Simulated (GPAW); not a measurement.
# A GW chain in GPAW: WO3 (P6/mmm), part 2 of 2

Aim: the G0W0 gap of WO3 (P6/mmm) on LDA, step by step.

GPAW 26.7.0; LDA and many-body steps on it, plane waves. Known limits of the many-body steps: not at the basis limit; no spin-orbit coupling; coarse k mesh.

So far. Step 3 (Bands along the symmetry lines): The gap is 0.484 eV, as in the run before at this level. Step 4 (Empty states on the mesh, 3×3×4 mesh, 1165 bands): On this mesh the gap is 0.484 eV.

## (5) Screening and self-energy, 3×3×4 mesh, 536 bands, screening to 120 eV

G0W0 replaces the xc potential by the self-energy, built once from these orbitals. Only a window of levels is corrected, while the sums run over the empty bands that the input names.

This step: G0W0 on LDA, plane waves, PAW.

Contents of run.py:

```python
import json
import numpy as np
from gpaw.mpi import world
from gpaw.response.g0w0 import G0W0

gw = G0W0('full.gpw',
    filename='gw',
    kpts=[0, 2],
    bands=(46, 50),
    ecut=120,
    nbands=536,
    integrate_gamma='WS',
    ppa=True)
gw.calculate()
res = {mode: {k: v for k, v in r.items() if k != 'sigma_eskwn'}
       for mode, r in gw.all_results.items()}

if world.rank == 0:
    with open('result.json', 'w') as f:
        json.dump(res, f, default=lambda x: x.tolist())
```

Command:

```console
$ mpirun -n 8 gpaw python run.py
```

Numbers of over 12 decimals in the logs are rounded to 6 here.

The program printed:

```text
Using integrator: PointIntegrator
FrequencyGridDescriptor(from 0.000+0.000j to 0.000+27.211j eV, 2 points)
Nonperiodic BCs:  [False False False]
Using integrator: PointIntegrator
FrequencyGridDescriptor(from 0.000+0.000j to 0.000+27.211j eV, 2 points)
Nonperiodic BCs:  [False False False]
  ___  _ _ _
 |   || | | |
 | | || | | |
 |__ ||_____|
 |___|

BZ k-points: Symmetries present (total): 24

  [... matrices ...]
36 k-points: 3 x 3 x 4 Monkhorst-Pack grid + [0.000000,0.000000,1/8]
9 k-points in the irreducible part of the Brillouin zone
       k-points in crystal coordinates                weights
   0:     0.00000000    0.00000000    0.00000000          1/36
   1:     0.00000000    0.00000000    0.25000000          2/36
   2:     0.00000000    0.00000000    0.50000000          1/36
   3:     0.33333333    0.00000000    0.00000000          6/36
   4:     0.33333333    0.00000000    0.25000000         12/36
   5:     0.33333333    0.00000000    0.50000000          6/36
   6:     0.33333333    0.33333333    0.00000000          2/36
   7:     0.33333333    0.33333333    0.25000000          4/36
   8:     0.33333333    0.33333333    0.50000000          2/36

Distributing spins, k-points and bands (1 x 2 x 4) over 8 processes
Number of blocks: 1

Quasi particle states:
k-points (IBZ indices): [0, 2]
Band range: (46, 50)
  [... matrices ...]
Computational parameters:
Plane wave cut-off: 120 eV
Number of bands: 536
Coulomb cutoff: None
Broadening: 0.1 eV

fxc modes: GW
Kernel: RPA
Using Godby-Needs plasmon-pole approximation:
  Fitting energy: i*E0, E0 = 1.000 Hartree
Summing all q:

Calculating screened Coulomb potential
No Coulomb truncation
FrequencyGridDescriptor(from 0.000+0.000j to 0.000+27.211j eV, 2 points)
Removing empty qpoint cache files...

Calculating chi0 body with:
    Ground state adapter containing:
    Number of spins: 1
    Number of kpoints: 36
    Number of irreducible kpoints: 9
    Number of completely occupied states: 48
    Number of partially occupied states: 48
    Occupied states memory: 31.0078125 M / cpu

    Linear response parametrization:
    q_c: [0.0, 0.0, 0.0]
    Number of frequency points: 2
    Planewave cutoff: 120.0
    Number of bands: 536
    Number of planewaves: 571
    Broadening (eta): 1e-06
    comm.size: 8
    kncomm.size: 8
    blockcomm.size: 1

    Memory estimate of potentially large arrays:
        chi0_wGG: 9.949982 M / cpu
Integrating chi0 body.

Symmetries of q_c:
    Direct symmetries (Uq -> q): 24
    Indirect symmetries (TUq -> q): 0
In total 24 allowed symmetries.

  [... matrices ...]
9 groups of equivalent kpoints. 75.0% reduction.

Integral kind: response function
Integrating chi0 head and wings.

Symmetries of q_c:
    Direct symmetries (Uq -> q): 24
    Indirect symmetries (TUq -> q): 0
In total 24 allowed symmetries.

  [... matrices ...]
9 groups of equivalent kpoints. 75.0% reduction.

Integral kind: response function wings

Calculating chi0 body with:
    Ground state adapter containing:
    Number of spins: 1
    Number of kpoints: 36
    Number of irreducible kpoints: 9
    Number of completely occupied states: 48
    Number of partially occupied states: 48
    Occupied states memory: 31.0078125 M / cpu

    Linear response parametrization:
[... the further q-points ...]

Results:
f:      Occupation numbers
eps:     KS-eigenvalues [eV]
vxc:     KS vxc [eV]
exx:     Exact exchange [eV]
sigma:   Self-energies [eV]
dsigma:  Self-energy derivatives
Z:       Renormalization factors
qp:      QP-energies [eV]

k-point 0 (0): (0.000, 0.000, 0.000)                GW
band       f     eps     vxc     exx   sigma  dsigma       Z      qp
                                                                   GW
  46   1.000   1.002 -20.920 -25.514   4.656  -0.350   0.741   1.048
  47   1.000   1.002 -20.920 -25.514   4.656  -0.350   0.741   1.048
  48   0.000   2.396 -20.489 -15.586  -3.491  -0.244   0.804   3.531
  49   0.000   2.517 -20.694 -15.682  -3.570  -0.244   0.804   3.676

k-point 1 (2): (0.000, 0.000, 0.500)                GW
band       f     eps     vxc     exx   sigma  dsigma       Z      qp
                                                                   GW
  46   1.000   1.911 -21.493 -26.176   4.843  -0.354   0.738   2.029
  47   1.000   1.911 -21.493 -26.176   4.843  -0.354   0.738   2.029
  48   0.000   4.310 -22.550 -17.507  -3.379  -0.276   0.784   5.613
  49   0.000   4.310 -22.550 -17.507  -3.379  -0.276   0.784   5.613
```

It took 9.7 min on 8 MPI ranks of Arm Neoverse V2, shared host; peak memory 9 GiB; 78 min of CPU time.

Numbers from this step:

```
G0W0 gap on the points computed              : 1.502 eV
least direct G0W0 gap on the computed points : 2.483 eV
Z at the valence top                         : 0.7384
Z at the conduction bottom                   : 0.8041
starting gap on the mesh                     : 0.4842 eV
k of the valence top                         : 0, 0, 0.5
k of the conduction bottom                   : 0, 0, 0
```

The gap on the mesh goes from 0.48 eV to 1.50 eV, a correction of +1.02 eV.

Limits: finite bands, cutoff and mesh; no spin-orbit coupling; coarse k mesh. v1 is the top filled band, c1 the lowest empty one. The levels before and after the correction (eV, zero at the valence-band top of each column):

|  | conduction bottom | valence top |
| --- | --- | --- |
| Kohn-Sham | 0.48 | 0.00 |
| G0W0 | 1.50 | 0.00 |

|  | level | energy (eV) |
| --- | --- | --- |
| Kohn-Sham | Γ v2-v1 | -0.909 |
| Kohn-Sham | Γ c1 | 0.484 |
| Kohn-Sham | Γ c2 | 0.606 |
| Kohn-Sham | (0 0 0.5) v2-v1 | 0.000 |
| Kohn-Sham | (0 0 0.5) c1-c2 | 2.398 |
| G0W0 | Γ v2-v1 | -0.981 |
| G0W0 | Γ c1 | 1.502 |
| G0W0 | Γ c2 | 1.647 |
| G0W0 | (0 0 0.5) v2-v1 | 0.000 |
| G0W0 | (0 0 0.5) c1-c2 | 3.584 |

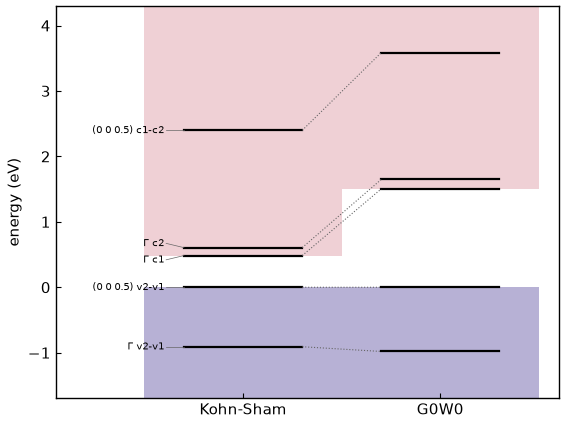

Levels before and after the correction. Shaded: valence and conduction bands.

## (6) Where the time went

Times are wall times on 8 MPI ranks of Arm Neoverse V2, shared host, good to a factor of about two.

| step | time | share | memory (GiB) |
| --- | --- | --- | --- |
| ground state | 21 s | 2 % | 1.7 |
| bands along the symmetry lines | 87 s | 8 % | 2.7 |
| empty states on the mesh | 6.8 min | 37 % | 20 |
| screening and self-energy | 9.7 min | 53 % | 9.0 |

## (7) Outcome

```json
{
 "LDA gap": "0.48 eV, indirect",
 "G0W0 gap on the mesh": "1.50 eV",
 "GW settings": "3×3×4 mesh, 536 bands, screening to 120 eV, Godby-Needs plasmon pole",
 "known limits": "not at the basis limit; no spin-orbit coupling; coarse k mesh"
}
```

G0W0 moves the gap on the mesh from 0.48 eV to 1.50 eV (+1.02 eV), with Z of 0.74 and 0.80 at the edges. Only 2 of the mesh's irreducible points were corrected, so a valley elsewhere could overtake. Bands and cutoff are finite, so the gap is not at the basis limit. The miss can reach some tenths of an eV and take either sign; the mesh is an error of its own. These stock PAW sets were not made for GW; the filled d or f shell of W lies in the frozen core, which bears on start and correction. In the G0W0 run levels were corrected at 2 k points alone, so a gap called «on the mesh» is the least over those, and an edge elsewhere would be missed. The 3×3×4 mesh is coarse for this cell, which bears on the long-range parts of exchange and screening. The many-body steps are scalar-relativistic: spin-orbit coupling is not in them.

[Paths, hosts, dates, memory and timing lines, banners, echoed tables and standing remarks are left out of the program output.]

[Logs are printed without paths, hosts, clocks, repeated set-up lines and the standing remarks that a program may print on its own settings, such as how far it seeks lower states.]

[Runs of the session that timed out or met a known fault of the program may be left out.]

[Hosts, paths, dates, database ids (printed as entryN), source tags and the programs' standing remarks are cut or masked in the printed files.]
